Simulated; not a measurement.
# MgCl2: biaxial against axial strain

This session takes MgCl2 and sets out to map the energy over biaxial and axial strain.

Computed with an electronic-structure code (DFT LDA, scalar-relativistic, plane waves, PAW, unless a step's input says otherwise).

**1. The structure to begin with**

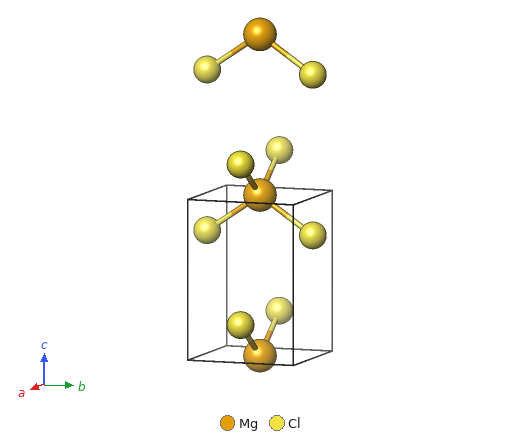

The starting structure, seen slightly off an axis (magnesium amber, chlorine yellow). 1×1×2 cells are drawn. Atoms on the faces are drawn again on the opposite ones.

Structure file:

```cif
data_structure
_symmetry_space_group_name_H-M 'P 1'
_symmetry_Int_Tables_number 1
_cell_length_a 3.9335
_cell_length_b 3.9335
_cell_length_c 5.6643
_cell_angle_alpha 90.000
_cell_angle_beta 90.000
_cell_angle_gamma 90.000
_cell_volume 87.64
loop_
_atom_site_label
_atom_site_type_symbol
_atom_site_fract_x
_atom_site_fract_y
_atom_site_fract_z
_atom_site_occupancy
Mg1 Mg 0.50000 0.50000 0.00000 1
Cl1 Cl 0.00000 0.50000 0.23497 1
Cl2 Cl 0.50000 0.00000 0.76503 1
```

It goes back to an entry of the Materials Project, which need not be the stable form.

No relaxation comes first: the listed cell is the starting point.

**2. Zero of energy**

Reference values: F = -3994.8690 eV; pressure -2.40 GPa; largest force 0.230 eV/Å; gap on the mesh 4.51 eV. It was computed beforehand with the settings of the runs below.

**3. Next: biaxial against axial strain**

The cell is strained by p along both x and y and by q along z, with fractional coordinates fixed.

**4. Point p = -0.030, q = -0.030**

input.yaml

```yaml
crystal:
  lattice:
    - [3.81547851, 0.0, 0.0]
    - [0.0, 3.81547851, 0.0]
    - [0.0, 0.0, 5.49440495]
  atoms:
    - { symbol: Mg, position: [0.5, 0.5, 0.0] }
    - { symbol: Cl, position: [0.0, 0.5, 0.234974] }
    - { symbol: Cl, position: [0.5, 0.0, 0.765026] }
basis:
  ecutwfc: 420
kpoints:
  mp_grid: { grid: [6, 6, 4] }
hamiltonian:
  xc: lda
scf:
  occupations: { method: gaussian, width: 0.05 }
output:
  forces: true
  stress: true
  eigenvalues: true
```

What it wrote, cut to the lines that bear on the results:

```text
Warning: RAYON_NUM_THREADS=1 ignored (pool sized by the plan → 1); use --threads N
[...]
Pseudopotentials: kind: paw
Pseudopotential: Mg, paw, valence charge 10, recommended cutoff 420 eV (normal), Mg.paw
Pseudopotential: Cl, paw, valence charge 7, recommended cutoff 420 eV (normal), Cl.paw
Functional definition: SPW92
[...]
Crystal: 3 atoms, lattice volume = 79.987 Å³
Basis set: ecut = 420 eV, 1555 PW (Γ)
Bands: 16, of which v1, the nominal top of the filled ones, is band 12 counted from 1 (11 counted from 0)
Symmetry: 8 space group operations
Space group: P-4m2 (ITA 115), of the structure as read, at distance tolerance 4.3e-5 Å
k-points: 30 of 144 (time reversal used)
[...]
SCF iter   1: F=—  HF=-3994.931211 eV  |F-HF|=—  |Δ(HF+E_count)|=         —  Δρ=6.12e-3  dr2=2.52e-2  ethr=1.77e-3  ⟨swp⟩=6.4  Hψ=2786  notcnv=0
[...]
SCF iter   6: F=-3994.918062 eV  HF=-3994.918062 eV  |F-HF|=3.66e-9  |Δ(HF+E_count)|=   3.84e-7  Δρ=7.35e-6  dr2=2.44e-8  ethr=4.17e-10  ⟨swp⟩=3.9  Hψ=2101  notcnv=0
[...]
SCF converged after 6 iterations
Free energy (F): -3994.918062 eV
[...]
E sigma→0 (E₀):  -3994.918062 eV
Fermi energy:    2.609143 eV
[...]
--- Forces (eV/Å), atoms counted from 1 ---
  atom   1  Mg     0.00000000    -0.00000000    -0.00000000
  atom   2  Cl    -0.00000000     0.00000000     0.32215697
  atom   3  Cl    -0.00000000    -0.00000000    -0.32215697
[...]
--- Stress (GPa, compression-positive) ---
        0.504171       0.000000       0.000000
        0.000000       0.504171      -0.000000
        0.000000      -0.000000       0.748504
  P = ⅓ Tr σ = 0.5856 GPa (5.856 kbar)
--- Band table (eV; the first three rows and the last of 30) ---
  k-point 0: bands = ["-72.2427", "-39.6907", "-39.6667", "-39.6667", "-13.0357", "-12.4319", "-2.1081", "-1.2155", "-1.2155", "-0.1239", "0.1355", "0.1355", "5.0364", "6.2990", "8.5319", "10.9789"]
[...]
```

It took 5.9 s on 1 thread of an Arm CPU, shared host; peak memory 0.31 GiB.

**5. p = -0.030, q = 0.000**

Edit input.yaml of step 4 so:

```diff
@@ -4,3 +4,3 @@
     - [0.0, 3.81547851, 0.0]
-    - [0.0, 0.0, 5.49440495]
+    - [0.0, 0.0, 5.664335]
   atoms:
```

What it wrote, cut to the lines that bear on the results:

```text
Warning: RAYON_NUM_THREADS=1 ignored (pool sized by the plan → 1); use --threads N
[...]
[... 4 set-up lines as earlier in the session ...]
[...]
Crystal: 3 atoms, lattice volume = 82.461 Å³
Basis set: ecut = 420 eV, 1603 PW (Γ)
Bands: 16, of which v1, the nominal top of the filled ones, is band 12 counted from 1 (11 counted from 0)
[... 1 set-up line as earlier in the session ...]
Space group: P-4m2 (ITA 115), of the structure as read, at distance tolerance 4.4e-5 Å
k-points: 30 of 144 (time reversal used)
[...]
SCF iter   1: F=—  HF=-3994.933324 eV  |F-HF|=—  |Δ(HF+E_count)|=         —  Δρ=5.98e-3  dr2=2.51e-2  ethr=1.77e-3  ⟨swp⟩=6.2  Hψ=2768  notcnv=0
[...]
SCF iter   6: F=-3994.920399 eV  HF=-3994.920399 eV  |F-HF|=8.34e-9  |Δ(HF+E_count)|=   4.92e-7  Δρ=7.70e-6  dr2=3.36e-8  ethr=4.17e-10  ⟨swp⟩=4.2  Hψ=2159  notcnv=0
[...]
SCF converged after 6 iterations
Free energy (F): -3994.920399 eV
[...]
E sigma→0 (E₀):  -3994.920399 eV
Fermi energy:    2.352688 eV
[...]
--- Forces (eV/Å), atoms counted from 1 ---
  atom   1  Mg     0.00000000    -0.00000000    -0.00000000
  atom   2  Cl    -0.00000000     0.00000000     0.09133652
  atom   3  Cl    -0.00000000    -0.00000000    -0.09133652
[...]
--- Stress (GPa, compression-positive) ---
       -0.497626       0.000000       0.000000
        0.000000      -0.497626      -0.000000
        0.000000      -0.000000      -0.437620
  P = ⅓ Tr σ = -0.4776 GPa (-4.776 kbar)
--- Band table (eV; the first three rows and the last of 30) ---
  k-point 0: bands = ["-72.5561", "-39.9995", "-39.9806", "-39.9806", "-13.1958", "-12.6573", "-2.3217", "-1.3525", "-1.3525", "-0.3870", "-0.0851", "-0.0851", "4.7213", "6.0733", "8.3592", "10.6644"]
[...]
```

Wall time 5.9 s (1 thread of an Arm CPU, shared host); peak memory 0.31 GiB.

**6. p = -0.030, q = 0.030**

Edit input.yaml of step 5 so:

```diff
@@ -4,3 +4,3 @@
     - [0.0, 3.81547851, 0.0]
-    - [0.0, 0.0, 5.664335]
+    - [0.0, 0.0, 5.83426505]
   atoms:
```

What it wrote, cut to the lines that bear on the results:

```text
[...]
SCF converged after 6 iterations
Free energy (F): -3994.904789 eV
[...]
E sigma→0 (E₀):  -3994.904789 eV
Fermi energy:    2.109706 eV
[...]
--- Forces (eV/Å), atoms counted from 1 ---
  atom   1  Mg     0.00000000    -0.00000000    -0.00000000
  atom   2  Cl    -0.00000000     0.00000000    -0.13438549
  atom   3  Cl    -0.00000000    -0.00000000     0.13438549
[...]
--- Stress (GPa, compression-positive) ---
       -1.334745       0.000000       0.000000
        0.000000      -1.334745      -0.000000
        0.000000      -0.000000      -1.576157
  P = ⅓ Tr σ = -1.4152 GPa (-14.152 kbar)
--- Band table (eV; the first three rows and the last of 30) ---
  k-point 0: bands = ["-72.8612", "-40.2997", "-40.2863", "-40.2863", "-13.3459", "-12.8659", "-2.5207", "-1.4791", "-1.4791", "-0.6364", "-0.2886", "-0.2886", "4.4199", "5.8604", "8.1958", "10.3643"]
[...]
```

It took 5.9 s on 1 thread of an Arm CPU, shared host; peak memory 0.31 GiB.

**7. p = 0.000, q = -0.030**

Edit input.yaml of step 6 so:

```diff
@@ -2,5 +2,5 @@
   lattice:
-    - [3.81547851, 0.0, 0.0]
-    - [0.0, 3.81547851, 0.0]
-    - [0.0, 0.0, 5.83426505]
+    - [3.933483, 0.0, 0.0]
+    - [0.0, 3.933483, 0.0]
+    - [0.0, 0.0, 5.49440495]
   atoms:
```

What it wrote, cut to the lines that bear on the results:

```text
Warning: RAYON_NUM_THREADS=1 ignored (pool sized by the plan → 1); use --threads N
[...]
[... 4 set-up lines as earlier in the session ...]
[...]
Crystal: 3 atoms, lattice volume = 85.011 Å³
Basis set: ecut = 420 eV, 1683 PW (Γ)
Bands: 16, of which v1, the nominal top of the filled ones, is band 12 counted from 1 (11 counted from 0)
[... 2 set-up lines as earlier in the session ...]
k-points: 30 of 144 (time reversal used)
[...]
SCF iter   1: F=—  HF=-3994.907451 eV  |F-HF|=—  |Δ(HF+E_count)|=         —  Δρ=5.82e-3  dr2=2.48e-2  ethr=1.77e-3  ⟨swp⟩=6.5  Hψ=2777  notcnv=0
[...]
SCF iter   6: F=-3994.894704 eV  HF=-3994.894704 eV  |F-HF|=3.65e-9  |Δ(HF+E_count)|=   4.57e-7  Δρ=6.56e-6  dr2=2.30e-8  ethr=4.17e-10  ⟨swp⟩=4.3  Hψ=2136  notcnv=0
[...]
SCF converged after 6 iterations
Free energy (F): -3994.894704 eV
[...]
E sigma→0 (E₀):  -3994.894704 eV
Fermi energy:    2.025358 eV
[...]
--- Forces (eV/Å), atoms counted from 1 ---
  atom   1  Mg     0.00000000     0.00000000     0.00000000
  atom   2  Cl     0.00000000     0.00000000    -0.03410942
  atom   3  Cl    -0.00000000     0.00000000     0.03410942
[...]
--- Stress (GPa, compression-positive) ---
       -1.876774       0.000000      -0.000000
        0.000000      -1.876774       0.000000
       -0.000000       0.000000      -1.106634
  P = ⅓ Tr σ = -1.6201 GPa (-16.201 kbar)
--- Band table (eV; the first three rows and the last of 30) ---
  k-point 0: bands = ["-72.9049", "-40.3535", "-40.3247", "-40.3247", "-13.3126", "-12.7802", "-2.3396", "-1.6573", "-1.6573", "-0.5289", "-0.3066", "-0.3066", "4.3309", "5.8428", "7.9989", "10.3015"]
[...]
```

Wall time 6.4 s (1 thread of an Arm CPU, shared host); peak memory 0.32 GiB.

**8. p = 0.000, q = 0.030**

Edit input.yaml of step 7 so:

```diff
@@ -4,3 +4,3 @@
     - [0.0, 3.933483, 0.0]
-    - [0.0, 0.0, 5.49440495]
+    - [0.0, 0.0, 5.83426505]
   atoms:
```

What it wrote, cut to the lines that bear on the results:

```text
[...]
SCF converged after 6 iterations
Free energy (F): -3994.828418 eV
[...]
E sigma→0 (E₀):  -3994.828418 eV
Fermi energy:    1.562247 eV
[...]
--- Forces (eV/Å), atoms counted from 1 ---
  atom   1  Mg     0.00000000    -0.00000000    -0.00000000
  atom   2  Cl    -0.00000000     0.00000000    -0.42170757
  atom   3  Cl    -0.00000000    -0.00000000     0.42170757
[...]
--- Stress (GPa, compression-positive) ---
       -3.159226       0.000000       0.000000
        0.000000      -3.159226       0.000000
        0.000000       0.000000      -2.910654
  P = ⅓ Tr σ = -3.0764 GPa (-30.764 kbar)
--- Band table (eV; the first three rows and the last of 30) ---
  k-point 0: bands = ["-73.4954", "-40.9350", "-40.9166", "-40.9166", "-13.6101", "-13.1863", "-2.7372", "-1.9051", "-1.9051", "-1.0060", "-0.7093", "-0.7093", "3.7684", "5.4107", "7.6786", "9.6885"]
[...]
```

Wall time 6.7 s (1 thread of an Arm CPU, shared host); peak memory 0.32 GiB.

**9. Point p = 0.030, q = -0.030**

Edit input.yaml of step 8 so:

```diff
@@ -2,5 +2,5 @@
   lattice:
-    - [3.933483, 0.0, 0.0]
-    - [0.0, 3.933483, 0.0]
-    - [0.0, 0.0, 5.83426505]
+    - [4.05148749, 0.0, 0.0]
+    - [0.0, 4.05148749, 0.0]
+    - [0.0, 0.0, 5.49440495]
   atoms:
```

What it wrote, cut to the lines that bear on the results:

```text
[...]
SCF converged after 6 iterations
Free energy (F): -3994.803144 eV
[...]
E sigma→0 (E₀):  -3994.803144 eV
Fermi energy:    1.494815 eV
[...]
--- Forces (eV/Å), atoms counted from 1 ---
  atom   1  Mg     0.00000000     0.00000000     0.00000000
  atom   2  Cl     0.00000000     0.00000000    -0.31552370
  atom   3  Cl    -0.00000000     0.00000000     0.31552370
[...]
--- Stress (GPa, compression-positive) ---
       -3.698172       0.000000      -0.000000
        0.000000      -3.698172       0.000000
        0.000000       0.000000      -2.390942
  P = ⅓ Tr σ = -3.2624 GPa (-32.624 kbar)
--- Band table (eV; the first three rows and the last of 30) ---
  k-point 0: bands = ["-73.5369", "-40.9865", "-40.9527", "-40.9527", "-13.5651", "-13.0968", "-2.5474", "-2.0453", "-2.0453", "-0.8957", "-0.7001", "-0.7001", "3.6786", "5.4313", "7.5059", "9.6724"]
[...]
```

It took 6.7 s on 1 thread of an Arm CPU, shared host; peak memory 0.32 GiB.

**10. p = 0.030, q = 0.000**

Edit input.yaml of step 9 so:

```diff
@@ -4,3 +4,3 @@
     - [0.0, 4.05148749, 0.0]
-    - [0.0, 0.0, 5.49440495]
+    - [0.0, 0.0, 5.664335]
   atoms:
```

What it wrote, cut to the lines that bear on the results:

```text
[...]
SCF converged after 6 iterations
Free energy (F): -3994.755262 eV
[...]
E sigma→0 (E₀):  -3994.755262 eV
Fermi energy:    1.274378 eV
[...]
--- Forces (eV/Å), atoms counted from 1 ---
  atom   1  Mg     0.00000000     0.00000000     0.00000000
  atom   2  Cl     0.00000000     0.00000000    -0.48307535
  atom   3  Cl     0.00000000     0.00000000     0.48307535
[...]
--- Stress (GPa, compression-positive) ---
       -4.164333       0.000000      -0.000000
        0.000000      -4.164333       0.000000
       -0.000000       0.000000      -3.105903
  P = ⅓ Tr σ = -3.8115 GPa (-38.115 kbar)
--- Band table (eV; the first three rows and the last of 30) ---
  k-point 0: bands = ["-73.8225", "-41.2677", "-41.2390", "-41.2390", "-13.7124", "-13.2942", "-2.7461", "-2.1666", "-2.1666", "-1.1243", "-0.8987", "-0.8987", "3.4168", "5.2115", "7.3478", "9.3593"]
[...]
```

It took 6.8 s on 1 thread of an Arm CPU, shared host; peak memory 0.32 GiB.

**11. At p = 0.030, q = 0.030**

Edit input.yaml of step 10 so:

```diff
@@ -4,3 +4,3 @@
     - [0.0, 4.05148749, 0.0]
-    - [0.0, 0.0, 5.664335]
+    - [0.0, 0.0, 5.83426505]
   atoms:
```

What it wrote, cut to the lines that bear on the results:

```text
Warning: RAYON_NUM_THREADS=1 ignored (pool sized by the plan → 1); use --threads N
[...]
[... 4 set-up lines as earlier in the session ...]
[...]
Crystal: 3 atoms, lattice volume = 95.767 Å³
Basis set: ecut = 420 eV, 1875 PW (Γ)
Bands: 16, of which v1, the nominal top of the filled ones, is band 12 counted from 1 (11 counted from 0)
[... 1 set-up line as earlier in the session ...]
Space group: P-4m2 (ITA 115), of the structure as read, at distance tolerance 4.6e-5 Å
k-points: 30 of 144 (time reversal used)
[...]
SCF iter   1: F=—  HF=-3994.706435 eV  |F-HF|=—  |Δ(HF+E_count)|=         —  Δρ=5.21e-3  dr2=2.21e-2  ethr=1.77e-3  ⟨swp⟩=6.3  Hψ=2768  notcnv=0
[...]
SCF iter   6: F=-3994.695124 eV  HF=-3994.695124 eV  |F-HF|=3.34e-9  |Δ(HF+E_count)|=   4.22e-7  Δρ=6.27e-6  dr2=2.54e-8  ethr=4.17e-10  ⟨swp⟩=4.3  Hψ=2126  notcnv=0
[...]
SCF converged after 6 iterations
Free energy (F): -3994.695124 eV
[...]
E sigma→0 (E₀):  -3994.695124 eV
Fermi energy:    1.064972 eV
[...]
--- Forces (eV/Å), atoms counted from 1 ---
  atom   1  Mg     0.00000000     0.00000000     0.00000000
  atom   2  Cl    -0.00000000     0.00000000    -0.64727688
  atom   3  Cl     0.00000000     0.00000000     0.64727688
[...]
--- Stress (GPa, compression-positive) ---
       -4.537576       0.000000      -0.000000
        0.000000      -4.537576       0.000000
       -0.000000       0.000000      -3.798578
  P = ⅓ Tr σ = -4.2912 GPa (-42.912 kbar)
--- Band table (eV; the first three rows and the last of 30) ---
  k-point 0: bands = ["-74.1003", "-41.5411", "-41.5178", "-41.5178", "-13.8507", "-13.4775", "-2.9308", "-2.2788", "-2.2788", "-1.3407", "-1.0824", "-1.0824", "3.1652", "5.0048", "7.1978", "9.0616"]
[...]
```

Run time: 6.8 s. Hardware: 1 thread of an Arm CPU, shared host; peak memory 0.32 GiB.

**12. At p = -0.030, q = -0.015**

Edit input.yaml of step 11 so:

```diff
@@ -2,5 +2,5 @@
   lattice:
-    - [4.05148749, 0.0, 0.0]
-    - [0.0, 4.05148749, 0.0]
-    - [0.0, 0.0, 5.83426505]
+    - [3.81547851, 0.0, 0.0]
+    - [0.0, 3.81547851, 0.0]
+    - [0.0, 0.0, 5.579369975]
   atoms:
```

What it wrote, cut to the lines that bear on the results:

```text
Warning: RAYON_NUM_THREADS=1 ignored (pool sized by the plan → 1); use --threads N
[...]
[... 4 set-up lines as earlier in the session ...]
[...]
Crystal: 3 atoms, lattice volume = 81.224 Å³
Basis set: ecut = 420 eV, 1579 PW (Γ)
Bands: 16, of which v1, the nominal top of the filled ones, is band 12 counted from 1 (11 counted from 0)
[... 2 set-up lines as earlier in the session ...]
k-points: 30 of 144 (time reversal used)
[...]
SCF iter   1: F=—  HF=-3994.934486 eV  |F-HF|=—  |Δ(HF+E_count)|=         —  Δρ=6.06e-3  dr2=2.52e-2  ethr=1.77e-3  ⟨swp⟩=6.3  Hψ=2781  notcnv=0
[...]
SCF iter   6: F=-3994.921520 eV  HF=-3994.921520 eV  |F-HF|=6.48e-9  |Δ(HF+E_count)|=   4.81e-7  Δρ=7.53e-6  dr2=2.95e-8  ethr=4.17e-10  ⟨swp⟩=4.3  Hψ=2161  notcnv=0
[...]
SCF converged after 6 iterations
Free energy (F): -3994.921520 eV
[...]
E sigma→0 (E₀):  -3994.921520 eV
Fermi energy:    2.479130 eV
[...]
--- Forces (eV/Å), atoms counted from 1 ---
  atom   1  Mg     0.00000000    -0.00000000    -0.00000000
  atom   2  Cl    -0.00000000     0.00000000     0.20619569
  atom   3  Cl    -0.00000000    -0.00000000    -0.20619569
[...]
--- Stress (GPa, compression-positive) ---
       -0.018763       0.000000       0.000000
        0.000000      -0.018763      -0.000000
        0.000000      -0.000000       0.149470
  P = ⅓ Tr σ = 0.0373 GPa (0.373 kbar)
--- Band table (eV; the first three rows and the last of 30) ---
  k-point 0: bands = ["-72.4006", "-39.8463", "-39.8248", "-39.8248", "-13.1170", "-12.5468", "-2.2169", "-1.2853", "-1.2853", "-0.2572", "0.0230", "0.0230", "4.8770", "6.1844", "8.4443", "10.8197"]
[...]
```

Wall time 5.8 s (1 thread of an Arm CPU, shared host); peak memory 0.31 GiB.

**13. At p = -0.030, q = 0.015**

Edit input.yaml of step 12 so:

```diff
@@ -4,3 +4,3 @@
     - [0.0, 3.81547851, 0.0]
-    - [0.0, 0.0, 5.579369975]
+    - [0.0, 0.0, 5.749300025]
   atoms:
```

What it wrote, cut to the lines that bear on the results:

```text
Warning: RAYON_NUM_THREADS=1 ignored (pool sized by the plan → 1); use --threads N
[...]
[... 4 set-up lines as earlier in the session ...]
[...]
Crystal: 3 atoms, lattice volume = 83.698 Å³
Basis set: ecut = 420 eV, 1611 PW (Γ)
Bands: 16, of which v1, the nominal top of the filled ones, is band 12 counted from 1 (11 counted from 0)
[... 2 set-up lines as earlier in the session ...]
k-points: 30 of 144 (time reversal used)
[...]
SCF iter   1: F=—  HF=-3994.927519 eV  |F-HF|=—  |Δ(HF+E_count)|=         —  Δρ=5.92e-3  dr2=2.50e-2  ethr=1.77e-3  ⟨swp⟩=6.3  Hψ=2763  notcnv=0
[...]
SCF iter   6: F=-3994.914791 eV  HF=-3994.914791 eV  |F-HF|=6.39e-9  |Δ(HF+E_count)|=   4.01e-7  Δρ=7.66e-6  dr2=3.28e-8  ethr=4.17e-10  ⟨swp⟩=4.2  Hψ=2176  notcnv=0
[...]
SCF converged after 6 iterations
Free energy (F): -3994.914791 eV
[...]
E sigma→0 (E₀):  -3994.914791 eV
Fermi energy:    2.229614 eV
[...]
--- Forces (eV/Å), atoms counted from 1 ---
  atom   1  Mg     0.00000000    -0.00000000    -0.00000000
  atom   2  Cl    -0.00000000     0.00000000    -0.02224920
  atom   3  Cl    -0.00000000    -0.00000000     0.02224920
[...]
--- Stress (GPa, compression-positive) ---
       -0.935407       0.000000       0.000000
        0.000000      -0.935407      -0.000000
        0.000000      -0.000000      -1.012869
  P = ⅓ Tr σ = -0.9612 GPa (-9.612 kbar)
--- Band table (eV; the first three rows and the last of 30) ---
  k-point 0: bands = ["-72.7096", "-40.1506", "-40.1344", "-40.1344", "-13.2720", "-12.7636", "-2.4229", "-1.4170", "-1.4170", "-0.5134", "-0.1889", "-0.1889", "4.5690", "5.9653", "8.2764", "10.5127"]
[...]
```

Run time: 6 s. Hardware: 1 thread of an Arm CPU, shared host; peak memory 0.32 GiB.

**14. The scan collected**

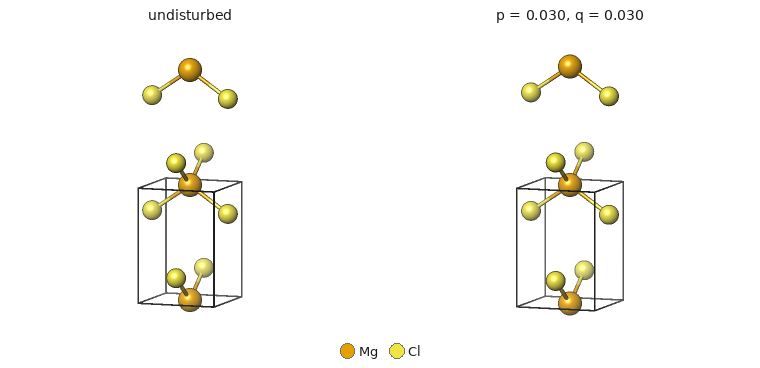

The undisturbed cell and the costliest point of the scan, at one scale, with neighbouring cells.

Energy above the undisturbed cell in meV/atom; points alike by symmetry are filled in, and a dash was not computed:

| p \ q | -0.030 | -0.015 | 0.000 | 0.015 | 0.030 |
| --- | --- | --- | --- | --- | --- |
| -0.030 | -16.4 | -17.5 | -17.1 | -15.3 | -11.9 |
| -0.015 | – | – | – | – | – |
| 0.000 | -8.6 | – | 0.0 | – | 13.5 |
| 0.015 | – | – | – | – | – |
| 0.030 | 21.9 | – | 37.9 | – | 57.9 |

Pressure in GPa:

```csv
p \ q,-0.030,-0.015,0.000,0.015,0.030
-0.030,0.6,0.0,-0.5,-1.0,-1.4
-0.015,–,–,–,–,–
0.000,-1.6,–,-2.4,–,-3.1
0.015,–,–,–,–,–
0.030,-3.3,–,-3.8,–,-4.3
```

Gap on the mesh in eV:

| p \ q | -0.030 | -0.015 | 0.000 | 0.015 | 0.030 |
| --- | --- | --- | --- | --- | --- |
| -0.030 | 4.85 | 4.80 | 4.74 | 4.68 | 4.62 |
| -0.015 | – | – | – | – | – |
| 0.000 | 4.61 | – | 4.51 | – | 4.41 |
| 0.015 | – | – | – | – | – |
| 0.030 | 4.37 | – | 4.29 | – | 4.20 |

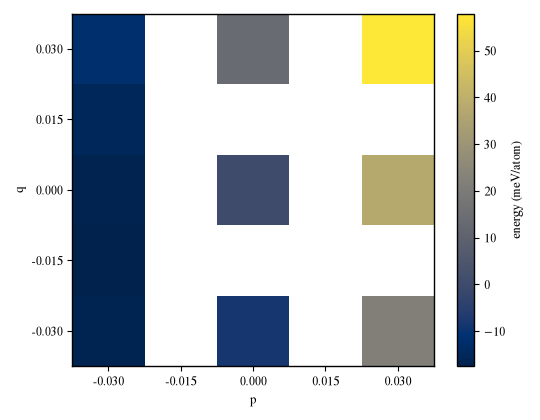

The energy map; blank cells were not computed.

**15. Summary of results**

| quantity | value |
| --- | --- |
| highest point | 57.9 meV/atom at (p, q) = (0.030, 0.030) |
| lowest point away from the origin | -17.5 meV/atom at (-0.030, -0.015) |

What this shows: Of the points run, the lowest is (-0.030, -0.015), 17.5 meV/atom below the undisturbed cell, which was taken as given and not relaxed at this level. At |p| = |q| = 0.030, points where p and q have the same sign cost 20.8 meV/atom on average, those of opposite sign 5.0: stretching in the plane is cheaper with a contraction along z. The gap on the mesh runs from 4.20 to 4.85 eV over the map. Layers here are held mostly by dispersion, which this level lacks, so their spacing and the stiffness across them are unreliable there.
